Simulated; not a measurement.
# CaZnF4 (I4_1/a): the host for defect calculations

Before any defect goes in: CaZnF4 (I4_1/a) at rest, and how it screens a charge.

Calculated with an electronic-structure code; plane-wave PAW DFT, PBEsol; relaxation of the host's cell and atoms, in the first sound run; inputs show where later runs differ.

## 1. Starting point

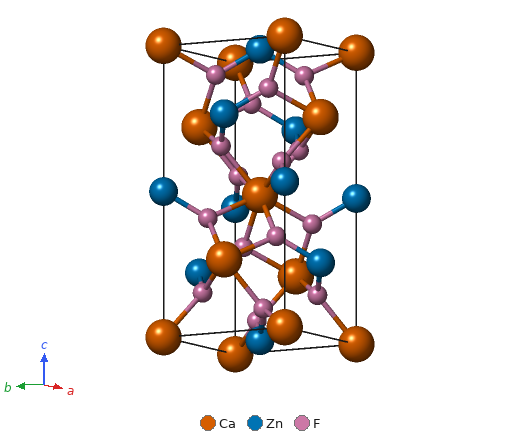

The starting structure, seen from a free direction (calcium orange, zinc blue, fluorine pink). This picture shows the conventional cell, with its axes. Some periodic images of atoms are drawn too.

## 2. Host cell relaxation

Lattice and positions are set free, within the symmetry that the program keeps.

File cell/input.yaml:

```yaml
crystal:
  lattice:
    - [-2.6302782, 2.6302782, 5.4988071]
    - [2.6302782, -2.6302782, 5.4988071]
    - [2.6302782, 2.6302782, -5.4988071]
  atoms:
    - { symbol: Ca, position: [0.75, 0.25, 0.5] }
    - { symbol: Ca, position: [0.0, 0.0, 0.0] }
    - { symbol: Zn, position: [0.25, 0.75, 0.5] }
    - { symbol: Zn, position: [0.5, 0.5, 0.0] }
    - { symbol: F, position: [0.33977865, 0.91969419, 0.93869181] }
    - { symbol: F, position: [0.66969419, 0.23100238, 0.07991554] }
    - { symbol: F, position: [0.15108684, 0.58977865, 0.92008446] }
    - { symbol: F, position: [0.98100238, 0.40108684, 0.06130819] }
    - { symbol: F, position: [0.76899762, 0.84891316, 0.43869181] }
    - { symbol: F, position: [0.59891316, 0.66022135, 0.57991554] }
    - { symbol: F, position: [0.08030581, 0.01899762, 0.42008446] }
    - { symbol: F, position: [0.41022135, 0.33030581, 0.56130819] }
basis:
  ecutwfc: 420
  xc_grid: 2
hamiltonian:
  xc: pbesol
kpoints:
  mp_grid: { grid: [8, 8, 8] }
scf:
  occupations: { method: fixed }
  max_iter: 100
relax:
  f_tol: 0.005
  max_steps: 60
  cell: {}
output:
  forces: true
  stress: true
checkpoint:
  write: "../cell.run"
  compress: false
  write_wavefunctions: false
  write_every: 100000
```

The run is started by

```console
> dft run input.yaml --threads 4 --pin off --max-ram 7536MiB --backend cpu --events-out ev --progress --plain --runs-dir out
```

Numbers of over 12 decimals in the logs are rounded to 6 here.

What it wrote:

```text
[... repeated set-up lines and file paths are left out, and long positions are rounded to six places ...]
Engine: dft, x86_64-unknown-linux-gnu
Pseudopotentials: kind: paw
Pseudopotential: Ca, paw, valence charge 10, recommended cutoff 420 eV (normal), Ca.paw
Pseudopotential: Zn, paw, valence charge 12, recommended cutoff 420 eV (normal), Zn.paw
Pseudopotential: F, paw, valence charge 7, recommended cutoff 420 eV (normal), F.paw
Functional definition: PBEsol
  exchange = pbesol_x
  correlation = pbesol_c
Crystal: 12 atoms, lattice volume = 152.171 Å³
Basis set: ecut = 420 eV, 2987 PW (Γ), exchange–correlation on 90×90×90 points (8 copies of the dense FFT grid, shifted against one another)
Bands: 62, of which v1, the nominal top of the filled ones, is band 50 counted from 1 (49 counted from 0)
Symmetry: 8 space group operations
Space group: I41/a (ITA 88), of the structure as read, at distance tolerance 5.3e-5 Å
k-points: 78 of 512
Non-local potential: Ca, projectors of the file, l = 0: 3, l = 1: 2, l = 2: 2
Non-local potential: Zn, projectors of the file, l = 0: 2, l = 1: 2, l = 2: 3, l = 3: 1
Non-local potential: F, projectors of the file, l = 0: 2, l = 1: 2, l = 2: 1
PAW form: soft (Blöchl's): semilocal exchange-correlation on the pseudo side does not see the compensation charge
PAW frozen core: Ca, regenerated for the run's functional, and the local potential with it (the file was generated under x = pbe(κ = 0.804, μ = 0.219515), c = pbe(β = 0.066725))
PAW frozen core: Zn, regenerated for the run's functional, and the local potential with it (the file was generated under x = pbe(κ = 0.804, μ = 0.219515), c = pbe(β = 0.066725))
PAW frozen core: F, regenerated for the run's functional, and the local potential with it (the file was generated under x = pbe(κ = 0.804, μ = 0.219515), c = pbe(β = 0.066725))
PAW one-centre angular grid: Ca, 110 points (default); XC on 64 Gauss nodes
PAW one-centre angular grid: Zn, 590 points (default); XC on 64 Gauss nodes
PAW one-centre angular grid: F, 110 points (default); XC on 64 Gauss nodes
Initial density: superposition of atomic densities (neutral atoms: chi_scale 0, normalization atom), corrected by the library's trained network
Initial wavefunctions: pseudopotential atomic-orbital guess
Functional: x = pbesol(κ = 0.804, μ = 0.123457), c = pbesol(β = 0.046)
SCF iter   1: F=—  HF=-16567.889090 eV  |F-HF|=—  |Δ(HF+E_count)|=         —  Δρ=1.56e-2  dr2=2.32e-1  ethr=1.77e-3  ⟨swp⟩=5.3  Hψ=16665  notcnv=0  defer=773
preconditioner: auto → Resta (q_TF=auto, 2.544 Å⁻¹)  ε∞=4.3  [insulator: Δε(μ)=5.121 eV  Ē_g=16.261 eV  n_scr=36 (ndim 8)  ℏωp=29.5 eV  f_vac=0.097  ε∞_Penn≈4.3]
SCF iter   2: F=—  HF=-16567.822233 eV  |F-HF|=—  |Δ(HF+E_count)|=   6.69e-2  Δρ=2.47e-3  dr2=3.41e-3  ethr=2.32e-4  ⟨swp⟩=2.3  Hψ=8959  notcnv=0  defer=778
SCF iter   3: F=—  HF=-16567.822105 eV  |F-HF|=—  |Δ(HF+E_count)|=   1.28e-4  Δρ=1.08e-3  dr2=1.12e-3  ethr=3.41e-6  ⟨swp⟩=2.3  Hψ=7314  notcnv=0  defer=546
automatic band count: iteration 3 solves 59 bands in place of 62: the levels show a gap, and the empty bands left out lie too high to hold charge; the band table lists the bands solved (type scf.n_extra_bands for more)
SCF iter   4: F=—  HF=-16567.822326 eV  |F-HF|=—  |Δ(HF+E_count)|=   2.21e-4  Δρ=3.24e-4  dr2=1.03e-4  ethr=1.12e-6  ⟨swp⟩=2.0  Hψ=8399  notcnv=0  defer=546
SCF iter   5: F=—  HF=-16567.822365 eV  |F-HF|=—  |Δ(HF+E_count)|=   3.96e-5  Δρ=1.31e-4  dr2=1.59e-5  ethr=1.03e-7  ⟨swp⟩=2.0  Hψ=6995  notcnv=0  defer=520
SCF iter   6: F=—  HF=-16567.822481 eV  |F-HF|=—  |Δ(HF+E_count)|=   1.16e-4  Δρ=3.00e-5  dr2=1.48e-6  ethr=1.59e-8  ⟨swp⟩=2.0  Hψ=7126  notcnv=0  defer=457
SCF iter   7: F=-16567.822485 eV  HF=-16567.822485 eV  |F-HF|=1.55e-7  |Δ(HF+E_count)|=   3.40e-6  Δρ=6.12e-6  dr2=7.03e-8  ethr=1.00e-10  ⟨swp⟩=2.9  Hψ=18960  notcnv=0
SCF 1 converged in 7 iterations: F = -16567.822485 eV  dr2 = 7.03e-8
  greatest PAW one-centre occupation: 0.996 electrons in one spin orbital (limit 2), on the Ca atom at site 1 (counted from 0), in its partial waves of l = 0
relax step   1: F+E_penalty+E_count = -16567.82248474 eV  Δ(F+E_penalty+E_count) = +0.000e0 eV  max|allowed force component| = 5.085e-2 eV/Å  Δτ_max = 0.0000 Å  P = -0.459 GPa  Ω = 152.171 Å³  (7 SCF iters, dr2 threshold 1.00e-7 eV, accepted)
[... the SCF cycles and remarks between the steps are left out from here to the last step ...]
relax step   2: F+E_penalty+E_count = -16567.82838106 eV  Δ(F+E_penalty+E_count) = -5.896e-3 eV  max|allowed force component| = 1.355e-2 eV/Å  Δτ_max = 0.0072 Å  P = -0.035 GPa  Ω = 151.463 Å³  energy of the carried Pulay correction = +3.241e-3 eV  (6 SCF iters, dr2 threshold 5.80e-7 eV, accepted)
relax step   3: F+E_penalty+E_count = -16567.82873898 eV  Δ(F+E_penalty+E_count) = -3.579e-4 eV  max|allowed force component| = 1.014e-2 eV/Å  Δτ_max = 0.0032 Å  P = +0.004 GPa  Ω = 151.440 Å³  energy of the carried Pulay correction = +3.347e-3 eV  (5 SCF iters, dr2 threshold 1.39e-8 eV, accepted)
relax step   4: F+E_penalty+E_count = -16567.82869257 eV  Δ(F+E_penalty+E_count) = +4.640e-5 eV  max|allowed force component| = 2.891e-2 eV/Å  Δτ_max = 0.0071 Å  P = +0.227 GPa  Ω = 151.376 Å³  energy of the carried Pulay correction = +3.639e-3 eV  (7 SCF iters, dr2 threshold 6.43e-9 eV, rejected (line search))
relax step   5: F+E_penalty+E_count = -16567.82845185 eV  Δ(F+E_penalty+E_count) = +2.871e-4 eV  max|allowed force component| = 2.862e-3 eV/Å  Δτ_max = 0.0035 Å  P = -0.001 GPa  Ω = 151.535 Å³  energy of the carried Pulay correction = +2.911e-3 eV  (8 SCF iters, accepted)
Initial wavefunctions: pseudopotential atomic-orbital guess (no wavefunctions were taken with the density)
iter 1 solved again at ethr=4.49e-8 eV; its pass at ethr=3.10e-3 eV (dr2=4.49e-5 eV) is discarded
SCF iter   1: F=—  HF=-16567.825373 eV  |F-HF|=—  |Δ(HF+E_count)|=         —  Δρ=5.16e-5  dr2=5.96e-7  ethr=4.49e-8  ⟨swp⟩=3.3  Hψ=29947  notcnv=0  defer=780
SCF iter   2: F=—  HF=-16567.825490 eV  |F-HF|=—  |Δ(HF+E_count)|=   1.17e-4  Δρ=2.36e-5  dr2=2.08e-7  ethr=5.96e-10  ⟨swp⟩=2.0  Hψ=8108  notcnv=0  defer=778
SCF iter   3: F=—  HF=-16567.825490 eV  |F-HF|=—  |Δ(HF+E_count)|=   8.74e-8  Δρ=1.04e-5  dr2=2.31e-8  ethr=2.08e-10  ⟨swp⟩=2.0  Hψ=6992  notcnv=0  defer=778
SCF iter   4: F=—  HF=-16567.825490 eV  |F-HF|=—  |Δ(HF+E_count)|=   2.45e-8  Δρ=2.02e-6  dr2=3.01e-9  ethr=2.31e-11  ⟨swp⟩=2.0  Hψ=6999  notcnv=0  defer=778
SCF iter   5: F=-16567.825490 eV  HF=-16567.825490 eV  |F-HF|=1.20e-10  |Δ(HF+E_count)|=   2.20e-9  Δρ=2.78e-7  dr2=3.47e-11  ethr=1.00e-12  ⟨swp⟩=3.0  Hψ=19866  notcnv=0
SCF 6 converged in 5 iterations: F = -16567.825490 eV  dr2 = 3.47e-11
relax step   6: F+E_penalty+E_count = -16567.82548977 eV  Δ(F+E_penalty+E_count) = +2.962e-3 eV  max|allowed force component| = 2.981e-3 eV/Å  Δτ_max = 0.0000 Å  P = -0.040 GPa  Ω = 151.535 Å³  stress off target by 4.64e-2 GPa  SCF on the basis re-selected at this cell (its energy is not comparable with the rows above)  (5 SCF iters)
basis re-selected at this cell: Δ(F+E_penalty+E_count) = +2.962e-3 eV, ΔP = -0.038 GPa vs the last step (what re-selecting the basis moved, of the pressure what is left beyond the Pulay correction that the steps carried, after the strain that the cell walked [...]
SCF converged after 5 iterations
Free energy (F): -16567.825490 eV
Harris-Foulkes:  -16567.825490 eV  (|F-HF|=1.20e-10)
Internal energy: -16567.825490 eV  (E = F + TS)
E sigma→0 (E₀):  -16567.825490 eV
Fermi energy:    3.147235 eV
--- Per-component energies (eV) ---
  E_band       = -489.023962
  E_kinetic    = 2468.744859
  E_local      = -9379.095485  (includes V_loc(G=0)·N_el)
  E_nonlocal   = 1968.967234
  E_hartree    = 3591.483366
  E_xc         = -1169.763763
  E_vxc        = -1254.329826  (∫ρ·V_xc dr)
  E_paw        = -6821.295631  (= ΣΔE_a)
  E_vpaw       = -1476.293530  (= ΣTr[D̂ρ^β])
  E_aug_tail   = 0.015812  (compensation charges beyond the density's cutoff)
  E_ewald      = -7229.053723
  E_core_change = 2.171840  (= ΣΔE_core)
  E_smearing   = -0.000000  (= −TS)
  E_closure    = -0.000000  (closes the sum)
  Σ components = -16567.825490   (vs F -16567.825490, Δ=0.00e0)
--- Forces (eV/Å), atoms counted from 1 ---
  atom   1  Ca    -0.00000000     0.00000000    -0.00000000
  atom   2  Ca     0.00000000     0.00000000     0.00000000
  atom   3  Zn     0.00000000     0.00000000     0.00000000
  atom   4  Zn    -0.00000000     0.00000000    -0.00000000
  atom   5  F     -0.00017364    -0.00012174     0.00298084
  atom   6  F      0.00012174    -0.00017364     0.00298084
  atom   7  F     -0.00012174     0.00017364     0.00298084
  atom   8  F      0.00017364     0.00012174     0.00298084
  atom   9  F     -0.00017364    -0.00012174    -0.00298084
  atom  10  F      0.00012174    -0.00017364    -0.00298084
  atom  11  F     -0.00012174     0.00017364    -0.00298084
  atom  12  F      0.00017364     0.00012174    -0.00298084
  max |Σ_I F_I| component: 2.60e-18 eV/Å
--- Stress (GPa, compression-positive) ---
       -0.046350      -0.000000       0.000000
        0.000000      -0.046350      -0.000000
        0.000000      -0.000000      -0.026165
  P = ⅓ Tr σ = -0.0396 GPa (-0.396 kbar)
--- Relaxed structure (5 steps of the walk, 4 accepted, 1 SCFs on fresh bases) ---
  F+E_penalty+E_count = -16567.82548977 eV   max|allowed force component| = 2.981e-3 eV/Å   (the final SCF, on the basis selected at the relaxed cell)
  cell:  # Å, volume = 151.5350 Å³
    - [-2.625745, 2.625745, 5.494748]
    - [2.625745, -2.625745, 5.494748]
    - [2.625745, 2.625745, -5.494748]
  atoms:
    - { symbol: Ca, position: [0.750000, 0.25, 0.500000] }
    - { symbol: Ca, position: [0, 0, 0] }
    - { symbol: Zn, position: [0.25, 0.750000, 0.500000] }
    - { symbol: Zn, position: [0.500000, 0.500000, 0] }
    - { symbol: F, position: [0.339905, 0.922294, 0.940074] }
    - { symbol: F, position: [0.672294, 0.232220, 0.082389] }
    - { symbol: F, position: [0.149831, 0.589905, 0.917611] }
    - { symbol: F, position: [0.982220, 0.399831, 0.059926] }
    - { symbol: F, position: [0.767780, 0.850169, 0.440074] }
    - { symbol: F, position: [0.600169, 0.660095, 0.582389] }
    - { symbol: F, position: [0.077706, 0.017780, 0.417611] }
    - { symbol: F, position: [0.410095, 0.327706, 0.559926] }
```

Wall time 38 s (4 threads of Intel Xeon Platinum 8375C at 2.90GHz (Ice Lake), shared host); peak memory 0.94 GiB.

Relaxation path:

```tsv
step	energy less that of the first step (eV)	largest force component (eV/Å)	pressure (GPa)	volume (Å³)
1	0.0000	0.0508	-0.46	152.17
2	-0.0059	0.0136	-0.04	151.46
3	-0.0063	0.0101	0.00	151.44
4	-0.0062	0.0289	0.23	151.38
5	-0.0060	0.0029	0.00	151.53
6*	-0.0030	0.0030	-0.04	151.53
```

Relaxation steps marked * repeat the geometry before them on a plane-wave basis chosen anew for their cell, so energy and pressure can jump there. Relaxation step 4 was tried and not accepted.

Forces are held to the 8 operations that the run works with; a distortion that breaks them can't arise in this run.

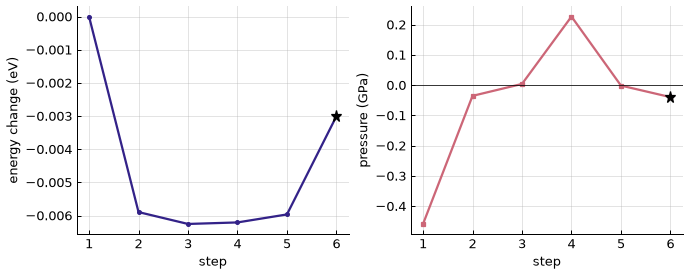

Energy and pressure along the relaxation. Stars mark steps on a basis chosen anew.

```tsv
conventional cell, symmetrised	before	after	change
a (Å)	5.261	5.251	-0.2 %
b (Å)	5.261	5.251	-0.2 %
c (Å)	10.998	10.989	-0.1 %
volume (Å³/atom)	12.68	12.63	-0.4 %
```

The atoms that moved most (Å, as changes of fractional coordinates times the final cell):

```tsv
atom	dx	dy	dz	length
F8	-0.010	0.003	0.007	0.013
F5	0.010	-0.003	0.007	0.013
F6	0.003	0.010	0.007	0.013
F11	-0.003	-0.010	-0.007	0.013
F10	0.003	0.010	-0.007	0.013
F9	0.010	-0.003	-0.007	0.013
F7	-0.003	-0.010	0.007	0.013
F12	-0.010	0.003	-0.007	0.013
```

Numbers from this step:

```yaml
pressure: -0.03962 GPa
```

The relaxation ends with a largest force component of 0.0030 eV/Å and a pressure of -0.04 GPa.

## 3. Dielectric tensors of the host

The response to a uniform electric field gives the electronic dielectric tensor.

This step: plane-wave PAW DFPT, PBEsol; dielectric tensors, Born charges and zone-centre modes of the host.

File eps/input.yaml:

```yaml
crystal:
  lattice:
    - [-2.6257448403, 2.6257448403, 5.4947483736]
    - [2.6257448403, -2.6257448403, 5.4947483736]
    - [2.6257448403, 2.6257448403, -5.4947483736]
  atoms:
    - { symbol: Ca, position: [0.75, 0.25, 0.5] }
    - { symbol: Ca, position: [0.0, 0.0, 0.0] }
    - { symbol: Zn, position: [0.25, 0.75, 0.5] }
    - { symbol: Zn, position: [0.5, 0.5, 0.0] }
    - { symbol: F, position: [0.3399048566, 0.9222935898, 0.9400737412] }
    - { symbol: F, position: [0.6722935898, 0.2322198486, 0.0823887332] }
    - { symbol: F, position: [0.1498311155, 0.5899048566, 0.9176112668] }
    - { symbol: F, position: [0.9822198486, 0.3998311155, 0.0599262588] }
    - { symbol: F, position: [0.7677801514, 0.8501688845, 0.4400737412] }
    - { symbol: F, position: [0.6001688845, 0.6600951434, 0.5823887332] }
    - { symbol: F, position: [0.0777064102, 0.0177801514, 0.4176112668] }
    - { symbol: F, position: [0.4100951434, 0.3277064102, 0.5599262588] }
basis:
  ecutwfc: 420
hamiltonian:
  xc: pbesol
kpoints:
  mp_grid: { grid: [7, 7, 7] }
scf:
  occupations: { method: fixed }
  max_iter: 100
phonons:
  method: dfpt
  dielectric: true
  rigid_motions: translations
```

What it wrote:

```text
[...]
Crystal: 12 atoms, lattice volume = 151.535 Å³
Basis set: ecut = 420 eV, 2987 PW (Γ), exchange–correlation on 96×96×96 points (8 copies of the dense FFT grid, shifted against one another)
Bands: 62, of which v1, the nominal top of the filled ones, is band 50 counted from 1 (49 counted from 0)
Symmetry: 8 space group operations
k-points: 172 of 343 (irreducible under 1 space group operation, time reversal used)
[...]
SCF iter   1: F=—  HF=-16567.892296 eV  |F-HF|=—  |Δ(HF+E_count)|=         —  Δρ=1.57e-2  dr2=2.32e-1  ethr=1.77e-3  ⟨swp⟩=5.2  Hψ=37601  notcnv=0  defer=1713
[...]
SCF iter  10: F=-16567.825627 eV  HF=-16567.825627 eV  |F-HF|=1.46e-11  |Δ(HF+E_count)|=  2.29e-10  Δρ=1.07e-7  dr2=1.55e-11  ethr=1.00e-12  ⟨swp⟩=5.0  Hψ=44771  notcnv=0
SCF 1 converged in 10 iterations: F = -16567.825627 eV  dr2 = 1.55e-11
[...]
NSCF: frozen V_eff on 11 k-points
DFPT response loops at Γ: preconditioner auto → none (the input reference at scf.mixing.eps_inf says where Resta's filter doesn't serve); β = 0.50; Broyden in place of MSR1
SCF converged after 10 iterations
Free energy (F): -16567.825627 eV
[...]
Internal energy: -16567.825627 eV  (E = F + TS)
E sigma→0 (E₀):  -16567.825627 eV
Fermi energy:    3.147229 eV
[...]
--- Band table (eV; the first three rows and the last of 172) ---
[...]
[... further k-points left out ...]
--- Phonons (Γ-DFPT): 7 representative perturbations + reference, on 172 of 343 k-points (Σ response iterations 32) ---
  k mesh reduced under 1 symmetry operation, with k and −k counted as one. Each operation leaves every solved perturbation unchanged. A smaller set is not considered because the run solves the response to a homogeneous field
  ASR residual: 5.941e-5 → 0.000e0 eV/Å²; symmetrization residual: 3.468e-6 eV/Å²
  ASR residual per site (eV/Å²): 4.40e-5 4.40e-5 5.94e-5 5.94e-5 2.66e-5 2.66e-5 2.66e-5 2.66e-5 2.66e-5 2.66e-5 2.66e-5 2.66e-5
  Γ frequencies (cm⁻¹): 0.00 0.00 0.00 77.65 82.18 82.18 84.25 123.09 123.09 131.78 177.75 180.16 180.16 194.96 196.02 200.51 215.64 215.64 235.70 235.70 261.14 268.48 268.48 289.75 289.75 290.60 309.85 349.43 390.70 406.61 406.61 420.65 447.68 447.68 455.58 [...]
  ε∞ (high-frequency dielectric tensor):
        2.430897    -0.000000     0.000000
        0.000000     2.430897     0.000000
        0.000000     0.000000     2.399768
  ε⁰ (static dielectric tensor: ions relaxed, cell fixed):
       13.461883    -0.000000     0.000000
        0.000000    13.461883    -0.000000
        0.000000    -0.000000    11.115007
  ε⁰ − ε∞ (ionic part):
       11.030986     0.000000     0.000000
        0.000000    11.030986    -0.000000
        0.000000    -0.000000     8.715238
  softest optical mode at Γ: 77.65 cm⁻¹; the repairs (sum rule, projections) moved no ω² at Γ by more than (1.51 cm⁻¹)²
  Born effective charges Z* (e; rows j = field, columns β = displacement):
    site 0:
         2.42046   -0.02422    0.00000
         0.02422    2.42046    0.00000
         0.00000   -0.00000    2.45758
    site 1:
         2.42046   -0.02422    0.00000
         0.02422    2.42046    0.00000
         0.00000   -0.00000    2.45758
    site 2:
         2.19129    0.01702    0.00000
        -0.01702    2.19129    0.00000
         0.00000   -0.00000    2.04766
    site 3:
         2.19129    0.01702    0.00000
        -0.01702    2.19129    0.00000
         0.00000   -0.00000    2.04766
    site 4:
        -1.19407   -0.20750    0.18134
        -0.21111   -1.11181   -0.01103
         0.21241   -0.00380   -1.12631
    site 5:
        -1.11181    0.21111    0.01103
         0.20750   -1.19407    0.18134
         0.00380    0.21241   -1.12631
    site 6:
        -1.11181    0.21111   -0.01103
         0.20750   -1.19407   -0.18134
        -0.00380   -0.21241   -1.12631
    site 7:
        -1.19407   -0.20750   -0.18134
        -0.21111   -1.11181    0.01103
        -0.21241    0.00380   -1.12631
    site 8:
        -1.19407   -0.20750   -0.18134
        -0.21111   -1.11181    0.01103
        -0.21241    0.00380   -1.12631
    site 9:
        -1.11181    0.21111   -0.01103
         0.20750   -1.19407   -0.18134
        -0.00380   -0.21241   -1.12631
    site 10:
        -1.11181    0.21111    0.01103
[...]
site 11:
[...]
Z* charge neutrality: 2.472e-5 e pre-enforcement
  k-mesh period / interband length: 36.8 Å / 1.02 Å = 36.13 at k = (0.0000, 0.0000, 0.0000), direct gap 5.232 eV — 14 or more, which is no proof of convergence
  optical modes at Γ without the LO–TO term, one row a degenerate level:
      ω (cm⁻¹)  modes    IR ((D/Å)²/amu)
[...]
optical modes at Γ + LO–TO along q̂ = [1.0000, 0.0000, 0.0000]:
      ω (cm⁻¹)  modes    IR ((D/Å)²/amu)
[...]
optical modes at Γ + LO–TO along q̂ = [0.0000, 1.0000, 0.0000]:
      ω (cm⁻¹)  modes    IR ((D/Å)²/amu)
[...]
optical modes at Γ + LO–TO along q̂ = [0.0000, 0.0000, 1.0000]:
      ω (cm⁻¹)  modes    IR ((D/Å)²/amu)
[...]
261.14      1             0.0000
        268.48      2            19.0627
        289.75      2             0.0000
        309.85      1             0.0000
        349.43      1             0.0000
        370.40      1             1.8930
        406.61      2            19.7250
        420.65      1             0.0000
        447.68      2             0.0000
        455.58      1             0.0000
        469.27      1            20.1605
        470.14      1             0.0000
```

It took 11 min on 4 threads; peak memory 5.4 GiB.

Reading the cycles: dr2 is the Hartree energy of the density residual (eV), the measure of convergence; HF is the Harris–Foulkes estimate of the energy, which meets the free energy F at convergence.

Electronic dielectric tensor:

```
2.43 0.00 0.00
0.00 2.43 0.00
0.00 0.00 2.40
```

Static dielectric tensor:

```
13.46  0.00  0.00
 0.00 13.46  0.00
 0.00  0.00 11.12
```

The principal values of the electronic dielectric tensor are 2.40, 2.43 and 2.43. The principal values of the static dielectric tensor are 11.12, 13.46 and 13.46.

(Part 1 of 3 ends here.)

[Logs are printed without paths, hosts, clocks, repeated set-up lines and the standing remarks that a program may print on its own settings, such as how far it seeks lower states.]

[Hosts, paths, dates, database ids (printed as entryN), source tags and the programs' standing remarks are cut or masked in the printed files.]

[Runs of the host that timed out are not shown.]

[For some hosts the program warned that the k-mesh of the response run may be too coarse for force constants and the static dielectric constant; such warnings are not always shown.]
